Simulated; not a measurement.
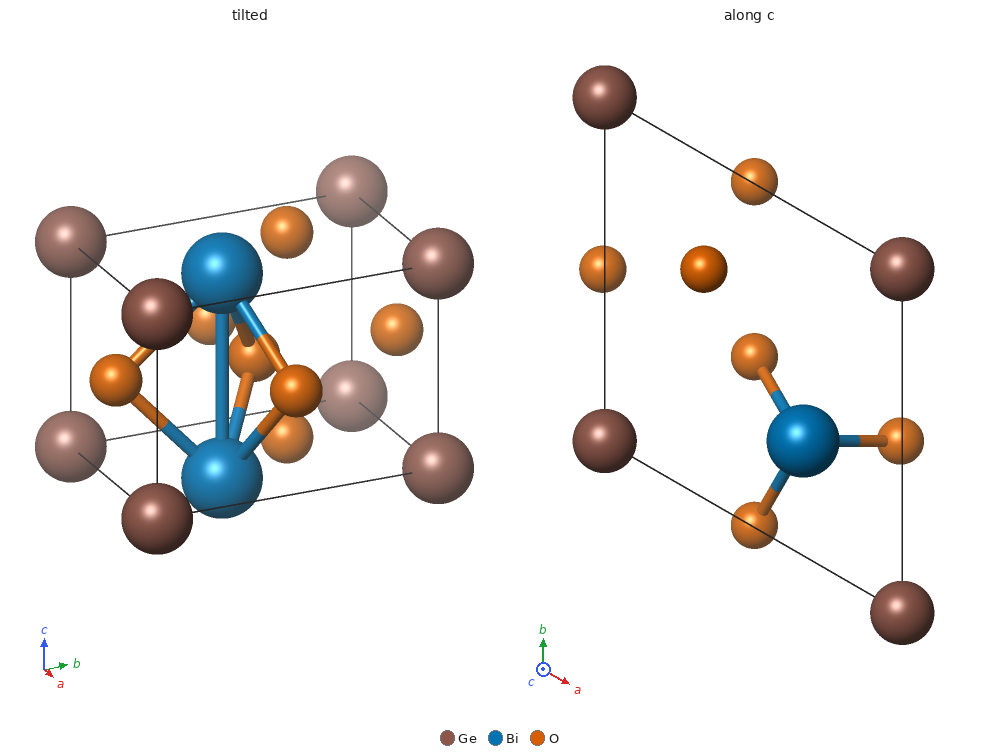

Structure drawing (ball-and-stick), viewed slightly off an axis and along the c axis. Lines trace the edges of the conventional unit cell. Cell: a = 5.69 Å, b = 5.69 Å, c = 3.09 Å, α = 90.00°, β = 90.00°, γ = 120.00°.

The structure comes from a structure type filled with these elements by a generator (whether the compound takes this form wasn't checked). Earlier steps of the study may have refined or changed the cell and positions. A calculation with the program used it as input.

### Caption:

The stoichiometry is GeBiO$_{4}$. The structure has P-6m2 (No. 187) symmetry and a primitive hexagonal lattice. Atoms per cell: 6 (1 Ge, 1 Bi, 4 O). Neighbours within bonding distance: Bi 8 and O 0 to 2 (mean 1.5).

Theory: DFT PBE, scalar-relativistic, plane waves, PAW. Numerical settings: a kinetic-energy cutoff of 420 eV, k-point mesh 12×12×12, Gaussian smearing of 0.1 eV, no spin polarisation.

### Predict the gap.

A metal: bands cross the Fermi level.

### Give the Bader charge of each element.

Ge +0.74 e; Bi +1.91 e; O -0.81 to -0.23 e.

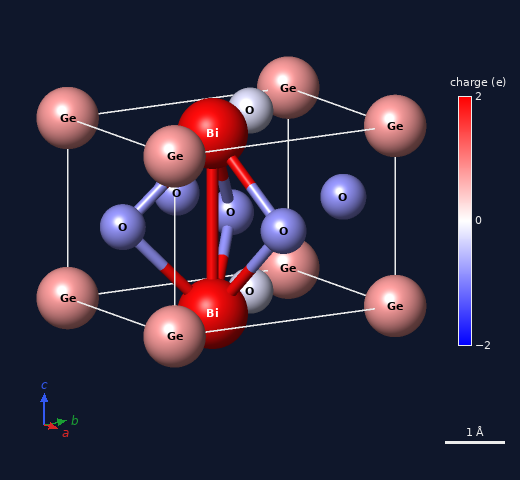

The atoms coloured by those charges. The run's cell of 6 atoms is drawn.

### Has the structure come to rest?

Yes. All forces vanish to within 0.01 eV/Å. The pressure is 0.0 GPa, close to zero.

Timing: the PBE single point behind this (6 atoms in its input) needed 3.1 min on one thread of Arm Neoverse V1, with a peak memory of 0.75 GiB. The command was `dft run input.yaml --threads 1 --pin off --max-ram 2560MiB --backend cpu --events-out ev --progress --plain --runs-dir out`. The host was shared, and the program was a development build.
